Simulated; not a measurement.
**Run report: MgAl$_{2}$S$_{4}$, single-point calculation**

System: MgAl$_{2}$S$_{4}$ (7 atoms in the cell).
Method: DFT PBEsol, scalar-relativistic, plane waves, PAW, no spin polarisation.

The structure derives from a Materials Project entry.

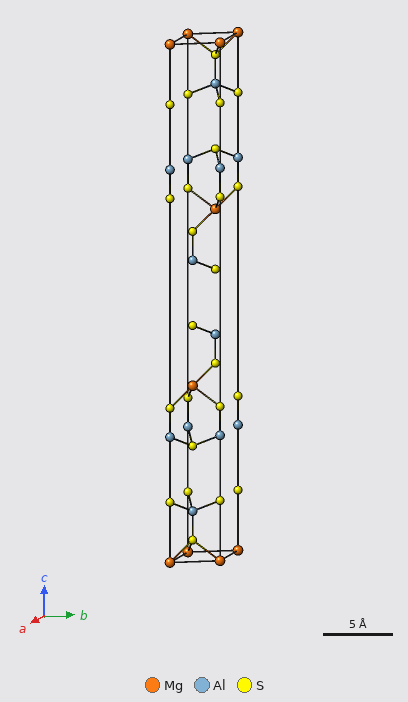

Fig. 1: The structure as given in the input (ball-and-stick view of the cell 3 times as large as that of the calculation, set on its symmetry axes, seen slightly off an axis). An atom can appear more than once, as a periodic image. Near neighbours in the periodic cell (some may lie outside the picture): Mg has 6 S at 2.55 Å; Al has 4 S at 2.17 to 2.35 Å; S has 3 Al at 2.35 Å; S has 1 Al at 2.17 Å and 3 Mg at 2.55 Å.

Key numbers:

```csv
quantity,value
outcome,converged
space group (tolerance 0.01 Å),R-3m (166)
electrons treated,40
free energy,−6508.9065 eV
Fermi energy,5.208 eV
gap on the k-point mesh,1.90 eV
pressure,−1.60 GPa
largest force (length of the vector),0.081 eV/Å
hardware,"2 threads of AMD EPYC (Zen 3), 189 GiB of memory available, shared host"
wall time,2.2 min (CPU time 4.1 min)
peak memory,0.8 GiB
```

Remarks:

Warnings of the run: the k-point mesh lowers the symmetry that the run can use.

Input file:
```yaml
crystal:
  lattice:
    - [-1.8576159299, 3.2174851716, 0.0]
    - [-3.7152318598, 0.0, 0.0]
    - [-1.8576159299, 1.0724950572, 12.9611386136]
  atoms:
    - { symbol: Mg, position: [0.0, 0.0, 0.0] }
    - { symbol: Al, position: [0.758004, 0.758004, 0.725988] }
    - { symbol: Al, position: [0.241996, 0.241996, 0.274012] }
    - { symbol: S, position: [0.883776, 0.883776, 0.348672] }
    - { symbol: S, position: [0.116224, 0.116224, 0.651328] }
    - { symbol: S, position: [0.702187, 0.702187, 0.893439] }
    - { symbol: S, position: [0.297813, 0.297813, 0.106561] }
basis:
  ecutwfc: 420
  fft_grid_basis: typed
kpoints:
  mp_grid: { grid: [9, 9, 8] }
hamiltonian:
  xc: pbesol
  pseudopotentials: { kind: paw }
scf:
  occupations: { method: gaussian, width: 0.05 }
output:
  forces: true
  stress: true
  eigenvalues: true
  bader: true
  write_density: true
  volumetric_format: npy
  elf: true
```

Launch command:
```bash
dft run input.yaml --threads 2 --pin off --max-ram 4096MiB --backend cpu --events-out ev --progress --plain --runs-dir out
```

Log:
```
Warning: crystal.symmetry: narrowed to the stabiliser of the k-point mesh — unitary ops 12 → 4; excluded 8 operations that carry a point of the 9×9×8 mesh (shift [0, 0, 0]) off the mesh (the run samples exactly the mesh kpoints.mp_grid names, as under crystal.symmetry.detect: false, and its converged state has the mesh's symmetry, not the crystal's; ε∞, the Born charges and the force constants of a linear response (`dielectric:` by the response, `phonons.method: dfpt`) are averaged over those of the crystal's operations that the state keeps within a tolerance, where `mesh_tensors`, `unaveraged_element` or `gamma_mean_max_change_ev_ang2` stands beside them; a row that `dielectric.field_direction` solves alone is averaged likewise, with nothing beside; a Γ-centred mesh of equal divisions is mapped onto itself by every operation and keeps the whole group, as does a half-shifted one under kpoints.further_shifts: images)
Engine: dft, x86_64-unknown-linux-gnu
Pseudopotentials: kind: paw
Pseudopotential: Mg, paw, valence charge 10, recommended cutoff 420 eV (normal), Mg.paw
Pseudopotential: Al, paw, valence charge 3, recommended cutoff 420 eV (normal), Al.paw
Pseudopotential: S, paw, valence charge 6, recommended cutoff 420 eV (normal), S.paw
Functional definition: PBEsol
  exchange = pbesol_x
  correlation = pbesol_c
Crystal: 7 atoms, lattice volume = 154.934 Å³
Basis set: ecut = 420 eV, 3049 PW (Γ), exchange–correlation on 50×50×180 points (8 copies of the dense FFT grid, shifted against one another)
Bands: 27, of which v1, the nominal top of the filled ones, is band 20 counted from 1 (19 counted from 0)
Symmetry: 4 space group operations
k-points: 185 of 648
Non-local potential: Mg, projectors of the file, l = 0: 3, l = 1: 2, l = 2: 1
Non-local potential: Al, projectors of the file, l = 0: 2, l = 1: 2, l = 2: 1
Non-local potential: S, projectors of the file, l = 0: 2, l = 1: 2, l = 2: 2
PAW form: soft (Blöchl's): semilocal exchange-correlation on the pseudo side does not see the compensation charge
PAW frozen core: Mg, regenerated for the run's functional, and the local potential with it (the file was generated under x = pbe(κ = 0.804, μ = 0.2195149727645171), c = pbe(β = 0.06672455060314922))
PAW frozen core: Al, regenerated for the run's functional, and the local potential with it (the file was generated under x = pbe(κ = 0.804, μ = 0.2195149727645171), c = pbe(β = 0.06672455060314922))
PAW frozen core: S, regenerated for the run's functional, and the local potential with it (the file was generated under x = pbe(κ = 0.804, μ = 0.2195149727645171), c = pbe(β = 0.06672455060314922))
PAW one-centre angular grid: Mg, 110 points (default); XC on 64 Gauss nodes
PAW one-centre angular grid: Al, 110 points (default); XC on 64 Gauss nodes
PAW one-centre angular grid: S, 110 points (default); XC on 64 Gauss nodes
Initial density: superposition of atomic densities (neutral atoms: chi_scale 0, normalization atom), corrected by the library's trained network
Initial wavefunctions: pseudopotential atomic-orbital guess
Functional: x = pbesol(κ = 0.804, μ = 0.12345679012345678), c = pbesol(β = 0.046)
SCF iter   1: F=—  HF=-6508.915488 eV  |F-HF|=—  |Δ(HF+E_count)|=         —  Δρ=3.49e-3  dr2=3.29e-2  ethr=1.77e-3  ⟨swp⟩=6.9  Hψ=26758  notcnv=0  defer=14
preconditioner: auto → Resta (q_TF=auto, 2.177 Å⁻¹)  ε∞=4.0  [insulator: Δε(μ)=1.791 eV  Ē_g=9.675 eV  σ=0.050 eV  W_gap=1.00  n_scr=32 (ndim 8)  ℏωp=16.9 eV  f_vac=0.067  D(μ)=0.00/eV (n_scr^D=0)  ε∞_Penn≈4.0]
SCF iter   2: F=—  HF=-6508.907522 eV  |F-HF|=—  |Δ(HF+E_count)|=   7.97e-3  Δρ=1.57e-3  dr2=5.77e-3  ethr=8.22e-5  ⟨swp⟩=2.3  Hψ=9108  notcnv=0  defer=27
SCF iter   3: F=—  HF=-6508.906542 eV  |F-HF|=—  |Δ(HF+E_count)|=   9.79e-4  Δρ=3.72e-4  dr2=3.49e-4  ethr=1.44e-5  ⟨swp⟩=2.0  Hψ=6819  notcnv=0  defer=28
SCF iter   4: F=—  HF=-6508.906614 eV  |F-HF|=—  |Δ(HF+E_count)|=   7.23e-5  Δρ=1.20e-4  dr2=3.67e-5  ethr=8.74e-7  ⟨swp⟩=2.4  Hψ=7108  notcnv=0  defer=28
SCF iter   5: F=—  HF=-6508.906515 eV  |F-HF|=—  |Δ(HF+E_count)|=   9.92e-5  Δρ=3.50e-5  dr2=3.02e-6  ethr=9.17e-8  ⟨swp⟩=2.0  Hψ=6924  notcnv=0  defer=28
SCF iter   6: F=—  HF=-6508.906523 eV  |F-HF|=—  |Δ(HF+E_count)|=   7.31e-6  Δρ=1.21e-5  dr2=5.05e-7  ethr=7.55e-9  ⟨swp⟩=2.0  Hψ=7567  notcnv=0  defer=28
SCF iter   7: F=-6508.906524 eV  HF=-6508.906524 eV  |F-HF|=1.38e-7  |Δ(HF+E_count)|=   1.05e-6  Δρ=3.85e-6  dr2=5.96e-8  ethr=2.50e-10  ⟨swp⟩=10.4  Hψ=25073  notcnv=0
SCF 1 converged in 7 iterations: F = -6508.906524 eV  dr2 = 5.96e-8
  greatest PAW one-centre occupation: 1.000 electrons in one spin orbital (limit 2), on the Mg atom at site 0 (counted from 0), in its partial waves of l = 0
SCF converged after 7 iterations
Free energy (F): -6508.906524 eV
Harris-Foulkes:  -6508.906524 eV  (|F-HF|=1.38e-7)
Internal energy: -6508.906524 eV  (E = F + TS)
E sigma→0 (E₀):  -6508.906524 eV
Fermi energy:    5.207620 eV
--- Per-component energies (eV) ---
  E_band       = -394.941931
  E_kinetic    = 551.418988
  E_local      = -3559.949826  (includes V_loc(G=0)·N_el)
  E_nonlocal   = 229.740661
  E_hartree    = 1442.109331
  E_xc         = -492.996217
  E_vxc        = -446.378214  (∫ρ·V_xc dr)
  E_paw        = -3527.468757  (= ΣΔE_a)
  E_vpaw       = -54.000216  (= ΣTr[D̂ρ^β])
  E_aug_tail   = 0.000001  (compensation charges beyond the density's cutoff)
  E_ewald      = -1152.105642
  E_core_change = 0.344938  (= ΣΔE_core)
  E_smearing   = -0.000000  (= −TS)
  E_closure    = -0.000000  (closes the sum)
  Σ components = -6508.906524   (vs F -6508.906524, Δ=0.00e0)
--- Forces (eV/Å), atoms counted from 1 ---
  atom   1  Mg     0.00000000     0.00000000     0.00000000
  atom   2  Al     0.00000229    -0.00000132     0.02020185
  atom   3  Al    -0.00000229     0.00000132    -0.02020185
  atom   4  S      0.00000245    -0.00000142    -0.08073375
  atom   5  S     -0.00000245     0.00000142     0.08073375
  atom   6  S     -0.00000012     0.00000007     0.05530996
  atom   7  S      0.00000012    -0.00000007    -0.05530996
  max |Σ_I F_I| component: 0.00e0 eV/Å
--- Stress (GPa, compression-positive) ---
       -1.742431      -0.000005       0.000005
       -0.000005      -1.742437      -0.000003
        0.000006      -0.000004      -1.301688
  P = ⅓ Tr σ = -1.5955 GPa (-15.955 kbar)
--- Band table (eV; the first three rows and the last of 185) ---
  k-point 0: bands = ["-69.7386", "-36.6892", "-36.6892", "-36.6677", "-9.5437", "-9.4809", "-8.1738", "-7.3979", "-1.3307", "-0.0439", "1.2702", "1.9389", "1.9389", "1.9584", "1.9584", "2.8621", "3.8447", "3.8447", "4.2538", "4.2538", "6.1579", "6.5740", "8.6788", "9.0803", "9.0803", "9.0929", "9.0929"]
  k-point 1: bands = ["-69.7386", "-36.6892", "-36.6892", "-36.6677", "-9.5417", "-9.4832", "-8.1729", "-7.3987", "-1.3194", "-0.0849", "1.3312", "1.9391", "1.9391", "1.9582", "1.9582", "2.8201", "3.8447", "3.8447", "4.2538", "4.2538", "6.1831", "6.5655", "8.6975", "9.0731", "9.0731", "9.0999", "9.0999"]
  k-point 2: bands = ["-69.7386", "-36.6892", "-36.6892", "-36.6677", "-9.5362", "-9.4893", "-8.1706", "-7.4007", "-1.2902", "-0.1775", "1.4813", "1.9395", "1.9395", "1.9578", "1.9578", "2.7084", "3.8448", "3.8448", "4.2537", "4.2537", "6.2489", "6.5396", "8.7526", "9.0636", "9.0636", "9.1092", "9.1092"]
  k-point 184: bands = ["-69.7384", "-36.6939", "-36.6908", "-36.6669", "-8.4665", "-8.4517", "-7.2828", "-7.0925", "-2.0949", "-2.0584", "0.0890", "0.2561", "0.5314", "0.7056", "1.0820", "1.4988", "2.2655", "2.4103", "2.7872", "3.4887", "6.7772", "6.9832", "7.7742", "7.9635", "9.4948", "9.6916", "9.9048"]
--- Bader charges: 7 sites ---
  site symbol  charge [e]  shift [e]
     0     Mg      1.6609     0.0012
     1     Al      2.2263     0.0000
     2     Al      2.2263     0.0000
     3      S     -1.5032     0.0003
     4      S     -1.5032     0.0003
     5      S     -1.5536     0.0004
     6      S     -1.5536     0.0004
  estimated error of the sums over rays = 4.9e-4 e
```

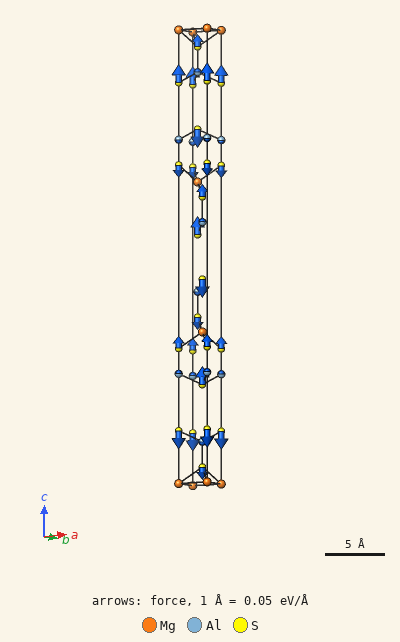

Fig. 2: Forces on the atoms as blue arrows (ball-and-stick view of the cell 3 times as large as that of the calculation, set on its symmetry axes, seen at an oblique angle). The largest act on S4, S5 (0.08 eV/Å); S6, S7 (0.06 eV/Å). Atoms are counted from 1 in the order of the input and aren't labelled in the picture. The geometry is not a stationary point of this energy.
